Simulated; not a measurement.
# GaP: single-point calculation

- system: GaP (Imm2, 2 atoms in the cell)
- method: DFT LDA, scalar-relativistic, plane waves, PAW, PAW set soft_1, no spin polarisation

The structure derives from an entry of the Crystallography Open Database. Figures and captions count atoms from 1; the log counts them from 0 in places.

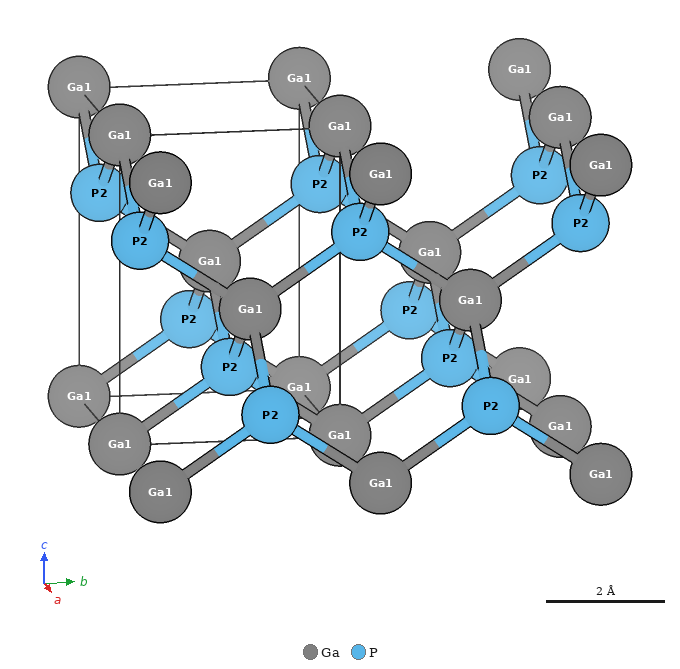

The structure (ball-and-stick view of the cell 2 times as large as that of the calculation, set on its symmetry axes, repeated 2 × 2 × 1, seen slightly off an axis; atoms are numbered from 1 in the order of the input).

### Input
```yaml
crystal:
  lattice:
    - [0.0, 2.6957057122, 2.6957057122]
    - [2.6957057122, 0.0, 2.6957057122]
    - [2.6957057122, 2.6957057122, 0.0]
  atoms:
    - { symbol: Ga, position: [-0.0045318769, 0.0045318769, 0.0045318769] }
    - { symbol: P, position: [0.7602014103, 0.7397985897, 0.7397985897] }
basis:
  ecutwfc: 420
kpoints:
  mp_grid: { grid: [10, 10, 10] }
hamiltonian:
  xc: lda
  pseudopotentials: { kind: paw, paw: { folder: soft_1 } }
scf:
  occupations: { method: gaussian, width: 0.05 }
output:
  forces: true
  stress: true
  eigenvalues: true
  write_density: true
  write_potential: true
  elf: true
  volumetric_format: npy
```

Hardware: 1 thread of Intel Xeon @ 2.50GHz (Skylake/Cascade Lake), 64 GiB of memory available, shared host.

Launched with:
```bash
dft run input.yaml --threads 1 --pin off --max-ram 2048MiB --backend cpu --events-out ev --progress --plain --runs-dir out
```

### What the program printed
```
Warning: [file] the record states the generating functional pbe (its physics header spells it `PBE`), which answers neither for hamiltonian.xc's functional nor for the lda family's — results may be inconsistent (PPs are generated against a specific XC)
Warning: [file] the record states the generating functional pbe (its physics header spells it `PBE`), which answers neither for hamiltonian.xc's functional nor for the lda family's — results may be inconsistent (PPs are generated against a specific XC)
Engine: dft, x86_64-unknown-linux-gnu
Pseudopotentials: kind: paw
Pseudopotential: Ga, paw, valence charge 13, recommended cutoff 420 eV (normal), [file]
Pseudopotential: P, paw, valence charge 5, recommended cutoff 420 eV (normal), [file]
Functional definition: SPW92
  exchange = slater_x
  correlation = pw_c
Crystal: 2 atoms, lattice volume = 39.178 Å³
Basis set: ecut = 420 eV, 749 PW (Γ)
Bands: 13, of which v1, the nominal top of the filled ones, is band 9 counted from 1 (8 counted from 0)
Symmetry: 4 space group operations
Space group: Imm2 (ITA 44), of the structure as read, at distance tolerance 3.4e-5 Å
k-points: 171 of 1000 (time reversal used)
Non-local potential: Ga, projectors of the file, l = 0: 2, l = 1: 2, l = 2: 3, l = 3: 1
Non-local potential: P, projectors of the file, l = 0: 2, l = 1: 2, l = 2: 1
PAW form: soft (Blöchl's): semilocal exchange-correlation on the pseudo side does not see the compensation charge
PAW frozen core: Ga, regenerated for the run's functional, and the local potential with it (the file was generated under x = pbe(κ = 0.804, μ = 0.2195149727645171), c = pbe(β = 0.06672455060314922))
PAW frozen core: P, regenerated for the run's functional, and the local potential with it (the file was generated under x = pbe(κ = 0.804, μ = 0.2195149727645171), c = pbe(β = 0.06672455060314922))
PAW one-centre angular grid: Ga, 590 points (default); XC on 64 Gauss nodes
PAW one-centre angular grid: P, 110 points (default); XC on 64 Gauss nodes
Initial density: superposition of atomic densities (chi_scale 0.1, normalization cell, long waves kept (reshape's long-wave potential 0.00 eV rms))
Initial wavefunctions: pseudopotential atomic-orbital guess
Functional: x = slater, c = lda
SCF iter   1: F=—  HF=-4433.936369 eV  |F-HF|=—  |Δ(HF+E_count)|=         —  Δρ=4.49e-2  dr2=6.69e-1  ethr=3.10e-3  ⟨swp⟩=6.3  Hψ=15470  notcnv=0
preconditioner: auto → none  [insulator: Δε(μ)=1.532 eV  Ē_g=15.511 eV  σ=0.050 eV  W_gap=1.00  n_scr=14 (ndim 8)  ℏωp=25.2 eV  f_vac=0.000  D(μ)=0.00/eV (n_scr^D=0)  ε∞_Penn≈3.6]
SCF iter   2: F=—  HF=-4433.757507 eV  |F-HF|=—  |Δ(HF+E_count)|=   1.79e-1  Δρ=2.03e-2  dr2=9.09e-2  ethr=3.10e-3  ⟨swp⟩=2.2  Hψ=4433  notcnv=0
SCF iter   3: F=—  HF=-4433.743515 eV  |F-HF|=—  |Δ(HF+E_count)|=   1.40e-2  Δρ=5.23e-3  dr2=1.05e-2  ethr=5.05e-4  ⟨swp⟩=3.1  Hψ=4438  notcnv=0
SCF iter   4: F=—  HF=-4433.739625 eV  |F-HF|=—  |Δ(HF+E_count)|=   3.89e-3  Δρ=2.34e-3  dr2=7.72e-4  ethr=5.82e-5  ⟨swp⟩=2.0  Hψ=4446  notcnv=0
SCF iter   5: F=—  HF=-4433.739287 eV  |F-HF|=—  |Δ(HF+E_count)|=   3.38e-4  Δρ=5.40e-4  dr2=4.29e-5  ethr=4.29e-6  ⟨swp⟩=2.1  Hψ=3687  notcnv=0
SCF iter   6: F=—  HF=-4433.739287 eV  |F-HF|=—  |Δ(HF+E_count)|=   2.86e-7  Δρ=2.99e-5  dr2=2.18e-7  ethr=2.38e-7  ⟨swp⟩=2.4  Hψ=2761  notcnv=0
SCF iter   7: F=-4433.739287 eV  HF=-4433.739287 eV  |F-HF|=2.17e-9  |Δ(HF+E_count)|=   1.31e-7  Δρ=5.95e-6  dr2=7.32e-9  ethr=5.56e-10  ⟨swp⟩=10.9  Hψ=16952  notcnv=0
SCF 1 converged in 7 iterations: F = -4433.739287 eV  dr2 = 7.32e-9
  greatest PAW one-centre occupation: 0.995 electrons in one spin orbital (limit 2), on the Ga atom at site 0 (counted from 0), in its partial waves of l = 2
```

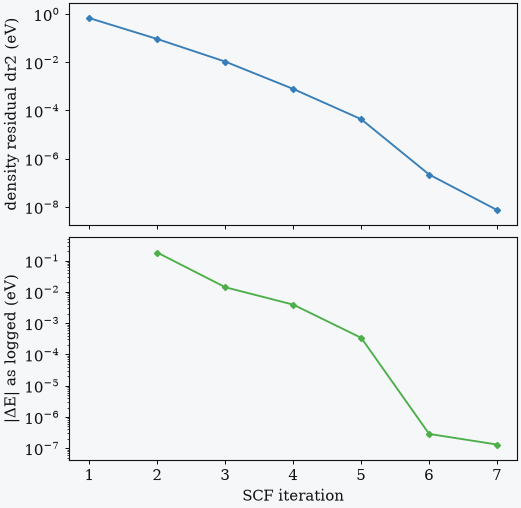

Convergence of the self-consistent field: density residual dr2 and size of the energy change against the SCF iteration. The residual falls at every step.

```
SCF converged after 7 iterations
Free energy (F): -4433.739287 eV
Harris-Foulkes:  -4433.739287 eV  (|F-HF|=2.17e-9)
Internal energy: -4433.739287 eV  (E = F + TS)
E sigma→0 (E₀):  -4433.739287 eV
Fermi energy:    8.013776 eV
--- Per-component energies (eV) ---
  E_band       = -58.767081
  E_kinetic    = 182.143343
  E_local      = -1659.201623  (includes V_loc(G=0)·N_el)
  E_nonlocal   = -57.288956
  E_hartree    = 1006.496002
  E_xc         = -135.961720
  E_vxc        = -118.603265  (∫ρ·V_xc dr)
  E_paw        = -2445.055656  (= ΣΔE_a)
  E_vpaw       = -418.804763  (= ΣTr[D̂ρ^β])
  E_aug_tail   = -0.000184  (compensation charges beyond the density's cutoff)
  E_ewald      = -1326.716326
  E_core_change = 1.845833  (= ΣΔE_core)
  E_smearing   = -0.000000  (= −TS)
  E_closure    = 0.000000  (closes the sum)
  Σ components = -4433.739287   (vs F -4433.739287, Δ=0.00e0)
--- Forces (eV/Å), atoms counted from 1 ---
  atom   1  Ga    -0.83005064    -0.00000000     0.00000000
  atom   2  P      0.83004778    -0.00000000     0.00000000
  max |Σ_I F_I| component: 2.86e-6 eV/Å
--- Stress (GPa, compression-positive) ---
        0.032755      -0.000000      -0.000000
        0.000000       0.345518      -2.642874
       -0.000000      -2.642874       0.345518
  P = ⅓ Tr σ = 0.2413 GPa (2.413 kbar)
--- Band table (eV; the first three rows and the last of 171) ---
  k-point 0: bands = ["-7.5227", "-7.5166", "-7.4941", "-7.4000", "-7.3998", "-5.5214", "6.9803", "7.2595", "7.4758", "9.1242", "10.9033", "11.0094", "11.1848"]
  k-point 1: bands = ["-7.5327", "-7.5111", "-7.4907", "-7.4001", "-7.4001", "-5.3855", "5.8699", "7.0037", "7.2978", "9.7021", "11.1573", "11.2769", "11.4920"]
  k-point 2: bands = ["-7.5544", "-7.5003", "-7.4828", "-7.4004", "-7.3997", "-4.9891", "4.0178", "6.6184", "6.9260", "9.6072", "11.6231", "11.9200", "12.7623"]
  k-point 170: bands = ["-7.6122", "-7.4669", "-7.4486", "-7.4165", "-7.3906", "-2.4365", "0.5940", "3.1593", "4.2194", "11.3514", "12.0917", "13.1243", "14.3137"]
```

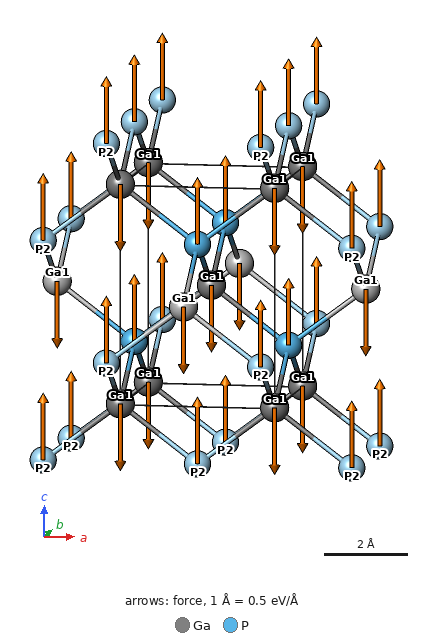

Forces on the atoms as orange arrows (ball-and-stick view of the cell 2 times as large as that of the calculation, set on its symmetry axes, seen slightly off an axis; neighbours outside the cell are drawn fainter; atoms are numbered from 1 in the order of the input). The largest act on Ga1 (0.83 eV/Å); P2 (0.83 eV/Å). The geometry is not a stationary point of this energy.

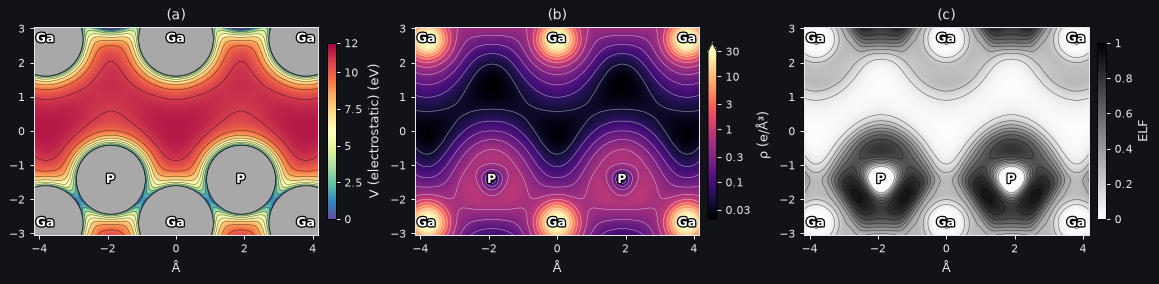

(a) electrostatic potential energy of an electron; (b) valence pseudo-density; (c) ELF on the (100) plane of the conventional cell. Grey discs, where drawn, cover atomic cores. Ga–P (2.29 Å): ρ is about 0.61 e/Å³ halfway; the ELF is about 0.75 at the midpoint. Away from the nuclei the density in this plane falls to 0.02 e/Å³ at its lowest. Outside the cores the potential energy rises away from the atoms and is highest about 2.3 Å from the nearest atoms; outside the discs it spans about 11 eV, and its zero is arbitrary. The fields are those of the smooth PAW valence density.

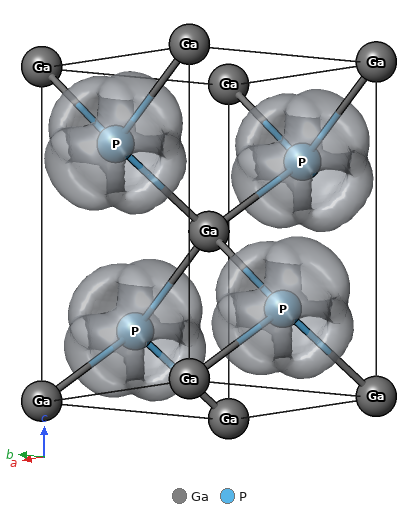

Isosurface of the ELF at 0.75 (grey), seen at an oblique angle. Only the valence region is drawn (cores and ρ < 0.01 e/Å³ removed). Sticks mark near contacts. The outline is the cell set on symmetry axes. Along the contacts the grid gives the following. Ga–P (2.29 Å): the ELF is about 0.75 at the midpoint. Ga–P (2.38 Å): the ELF is about 0.75 at the midpoint.

### Key numbers

```csv
quantity,value
outcome,converged
space group (tolerance 0.01 Å),Imm2 (44)
electrons treated,18
free energy,−4433.7393 eV
Fermi energy,8.014 eV
gap on the k-point mesh,1.08 eV
pressure,0.24 GPa
largest force (length of the vector),0.830 eV/Å
wall time,14 s
peak memory,0.44 GiB
```

### Remarks

Warnings of the run: the PAW datasets were made with another functional.
